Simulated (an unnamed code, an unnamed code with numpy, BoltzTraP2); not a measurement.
# ZnSe (Stilleite): band edges, effective masses and transport, part 2 of 3

How do electrons and holes move in ZnSe (Stilleite)? Find the band edges, their curvature and the transport coefficients against doping.

unnamed code; DFT LDA, scalar-relativistic, plane waves, PAW.

So far, gap on the ground-state mesh (eV): 1.03 in steps 2, 3 and 5.

**6. Transport from the interpolated bands**

The bands are interpolated by star functions and summed on a fine mesh. With rigid bands and one relaxation time τ, the Seebeck coefficient is free of τ and the conductivities scale with it.

This step: DFT LDA, scalar-relativistic, plane waves, PAW (unnamed code with numpy post-processing).

This step gave:

- hole density-of-states mass at 300 K: 1.84 m_e, all valleys
- electron density-of-states mass at 300 K: 0.0858 m_e, all valleys; rough where light
- gap used: 1.032 eV

Rigid bands, constant relaxation time; rows that the mesh does not resolve are left out; x, y and z agree. Transport, by row:

```
T (K)  doping (cm^-3, + holes)  mu - E_VBM (eV)  S x (uV/K)  sigma/tau x (1/(Ω m s))  kappa_e/tau x (W/(m K s))  S² sigma/tau x (W/(m K² s))  R_H, B along z (cm³/C)  Lorenz number (1e-8 V²/K²)  conductivity mass (m_e)  minority/majority carriers  mean S with tau ~ 1/DOS (uV/K)
  300                 -3.00e20             1.99         -12                  3.06e19                    2.23e14                       4.40e9                 -0.0197                        2.43                    0.276                    7.80e-35                             2.9
  300                 -1.00e20            1.628         -19                  1.48e19                    1.08e14                       5.33e9                 -0.0618                        2.43                     0.19                    2.80e-28                            -1.9
  300                 -3.00e19            1.358       -31.1                  6.23e18                    4.46e13                       6.01e9                  -0.208                        2.38                    0.136                    3.20e-23                           -10.5
  300                  1.00e17           0.1666       785.5                  4.42e15                    2.35e10                       2.72e9                      72                        1.78                    0.638                    1.80e-14                           735.2
  300                  1.00e18           0.1069       587.2                  4.42e16                    2.35e11                      1.52e10                    7.19                        1.78                    0.638                    1.80e-16                             537
  300                  3.00e18           0.0783       492.6                  1.33e17                    7.07e11                      3.22e10                    2.39                        1.78                    0.638                    2.00e-17                             443
  300                  1.00e19           0.0462       389.4                  4.43e17                    2.36e12                      6.72e10                   0.714                        1.78                    0.636                    1.80e-18                           341.2
  300                  3.00e19           0.0152       296.2                  1.34e18                    7.16e12                      1.17e11                   0.234                        1.79                    0.632                    1.80e-19                           251.6
  300                  1.00e20          -0.0246       196.8                  4.51e18                    2.48e13                      1.75e11                  0.0676                        1.83                    0.624                    1.10e-20                           161.1
  300                  3.00e20          -0.0768       114.8                  1.35e19                    8.21e13                      1.78e11                  0.0214                        2.03                    0.626                    5.00e-22                            86.3
  300                  1.00e21          -0.1819        56.4                  4.24e19                    2.93e14                      1.35e11                 0.00593                        2.31                    0.665                    2.60e-24                              35
  600                 -3.00e20            1.983       -23.8                  3.04e19                    4.44e14                      1.73e10                 -0.0198                        2.44                    0.278                    1.40e-17                             6.6
  600                 -1.00e20             1.62       -36.5                  1.47e19                    2.11e14                      1.95e10                 -0.0623                         2.4                    0.192                    4.70e-14                              -3
  600                 -3.00e19            1.347       -64.1                  6.06e18                    8.26e13                      2.49e10                   -0.21                        2.27                     0.14                    3.00e-11                           -19.4
  600                 -1.00e19             1.19      -111.8                  2.42e18                    3.04e13                      3.02e10                  -0.633                         2.1                    0.116                     1.90e-9                           -46.9
  600                 -3.00e18            1.079      -189.1                  7.99e17                    9.29e12                      2.86e10                   -2.11                        1.94                    0.106                     5.50e-8                          -125.7
  600                 -1.00e18            1.006      -274.3                  2.75e17                    3.08e12                      2.07e10                   -6.35                        1.87                    0.102                     6.70e-7                          -212.4
  600                 -1.00e17           0.8795      -468.1                  2.80e16                    3.08e11                       6.13e9                   -63.5                        1.84                    0.101                     7.80e-5                          -406.9
  600                  1.00e17           0.3902       866.4                  4.40e15                    5.28e10                       3.30e9                    64.4                           2                    0.641                     7.90e-5                           712.3
  600                  1.00e18           0.2711         669                  4.40e16                    4.67e11                      1.97e10                    6.47                        1.77                    0.641                     7.90e-7                           623.8
  600                  3.00e18           0.2141       574.4                  1.32e17                    1.40e12                      4.35e10                    2.16                        1.77                    0.641                     8.70e-8                           530.3
  600                  1.00e19           0.1512       470.9                  4.40e17                    4.67e12                      9.74e10                   0.646                        1.77                    0.641                     7.80e-9                             427
  600                  3.00e19           0.0926       376.8                  1.32e18                    1.41e13                      1.87e11                   0.214                        1.78                    0.641                    8.30e-10                           333.5
  600                  1.00e20           0.0241       275.1                  4.38e18                    4.78e13                      3.32e11                  0.0636                        1.82                    0.643                    6.60e-11                           233.4
  600                  3.00e20          -0.0503       186.8                  1.30e19                    1.49e14                      4.55e11                  0.0206                        1.91                    0.649                    5.30e-12                           147.7
  600                  1.00e21          -0.1701       105.7                  4.17e19                    5.30e14                      4.66e11                 0.00579                        2.12                    0.676                    1.60e-13                            71.9
  900                 -1.00e20            1.607       -55.1                  1.44e19                    3.04e14                      4.36e10                  -0.063                        2.34                    0.196                     3.60e-9                            -6.8
  900                 -3.00e19            1.329       -94.9                  5.81e18                    1.13e14                      5.23e10                  -0.213                        2.16                    0.146                     4.30e-7                           -33.5
  900                 -1.00e19             1.16      -155.5                  2.26e18                    4.06e13                      5.47e10                  -0.642                        1.99                    0.125                     1.10e-5                           -82.1
  900                 -3.00e18             1.03      -242.4                  7.32e17                    1.25e13                      4.30e10                   -2.14                        1.89                    0.116                     2.00e-4                          -169.1
  900                 -1.00e18           0.9331      -330.9                  2.51e17                    4.36e12                      2.74e10                   -6.42                        1.93                    0.113                      0.0021                          -258.8
  900                 -1.00e17           0.7626      -470.7                  3.10e16                    2.29e12                       6.86e9                   -50.9                        8.21                        -                        0.16                          -440.4
  900                  1.00e17            0.621       132.5                  9.99e15                    5.72e12                       1.76e8                   -66.7                        63.6                        -                        0.16                            -585
  900                  1.00e18           0.4559       699.3                  4.33e16                    1.99e12                      2.12e10                    5.42                        5.09                    0.652                      0.0023                          -149.4
  900                  3.00e18           0.3707       623.6                  1.28e17                    2.52e12                      4.99e10                    2.01                        2.18                     0.66                     2.60e-4                           400.4
  900                  1.00e19           0.2769       522.2                  4.26e17                    7.07e12                      1.16e11                   0.609                        1.84                    0.661                     2.30e-5                           458.1
  900                  3.00e19           0.1902       428.1                  1.28e18                    2.09e13                      2.34e11                   0.203                        1.82                    0.661                     2.50e-6                           379.7
  900                  1.00e20           0.0918       325.8                  4.25e18                    7.01e13                      4.51e11                  0.0604                        1.83                    0.663                     2.10e-7                           279.7
  900                  3.00e20          -0.0077       235.3                  1.26e19                    2.15e14                      6.99e11                  0.0198                        1.89                    0.669                     1.90e-8                           190.5
  900                  1.00e21          -0.1486       145.8                  4.08e19                    7.46e14                      8.68e11                 0.00562                        2.03                     0.69                    9.50e-10                           104.1
```

Mean of the diagonal. Seebeck coefficient against p-type doping:

```
p-type doping (cm^-3)  300 K (μV/K)  600 K (μV/K)  900 K (μV/K)
               1.0e17           786           866           132
               1.0e18           587           669           699
               3.0e18           493           574           624
               1.0e19           389           471           522
               3.0e19           296           377           428
               1.0e20           197           275           326
               3.0e20           115           187           235
               1.0e21          56.4           106           146
```

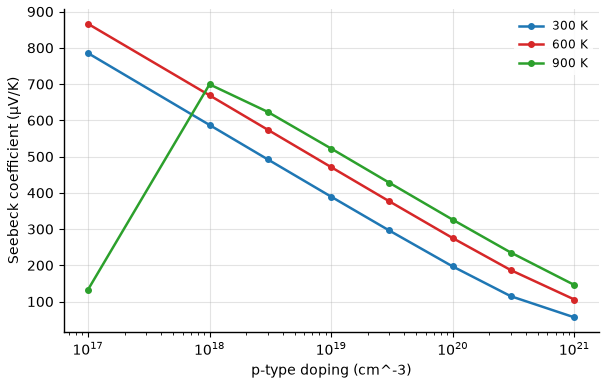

Seebeck coefficient against p-type doping.

The density of states by energy, zero at the valence-band maximum; read off at these points:

```
energy (eV)  density of states (states/eV/cell)
      -1.48                                1.81
      -1.40                                1.74
      -1.20                                1.73
      -1.00                                1.71
      -0.88                                1.77
      -0.80                                1.29
      -0.60                               0.859
      -0.40                                0.62
      -0.20                               0.402
       0.00                               0.024
       0.20                                   0
       0.40                                   0
       0.60                                   0
       0.80                                   0
       1.00                                   0
       1.20                             0.00200
       1.40                             0.00600
       1.60                               0.018
       1.80                               0.021
       2.00                               0.041
       2.20                                0.06
       2.40                               0.195
```

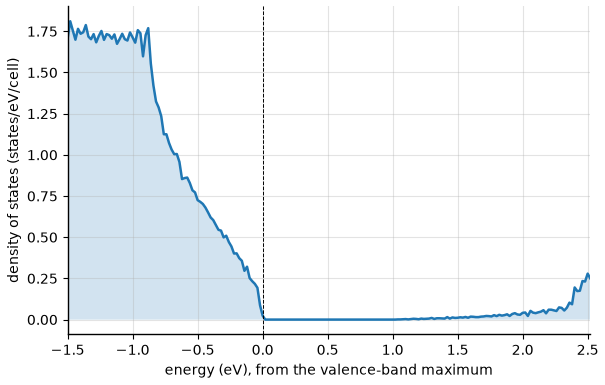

Density of states, plotted against energy.

The hot, lightly doped rows show conduction by both carriers. Its onset is set by the gap, which a semilocal level does not get right.

Settings: bands on 20×20×20 points, 1607 star functions (5 a point), sums on 120×120×120; no shift of the gap.

The thermal density-of-states mass of electrons, 0.086 mₑ, agrees with 0.079 mₑ from the curvature and the valley count.

Wall times in the study that this comes from, which may hold more runs than are used here (unnamed code, LDA, ZnSe, 2 atoms, cutoff 420 eV), all on 4 threads of Arm Neoverse V2, shared host:

| run | k-mesh | dense mesh | wall time |
| --- | --- | --- | --- |
| SCF | 6×6×6 | – | 0.44 s |
| SCF | 8×8×8 | – | 0.75 s |
| SCF, dense-mesh levels and bands, from a saved state | 8×8×8 | 20×20×20 | 4.2 s |
| SCF and states at listed k-points, from a saved state | 8×8×8 | – | 2 s |

(Continued in part 3 of 3.)

[Launcher and loader lines and one remark on files are left out of these logs.]

[Logs are printed without paths, hosts, clocks, repeated set-up lines and the standing remarks that a program may print on its own settings, such as how far it seeks lower states.]

[Hosts, paths, dates, database ids (printed as entryN), source tags and the programs' standing remarks are cut or masked in the printed files.]
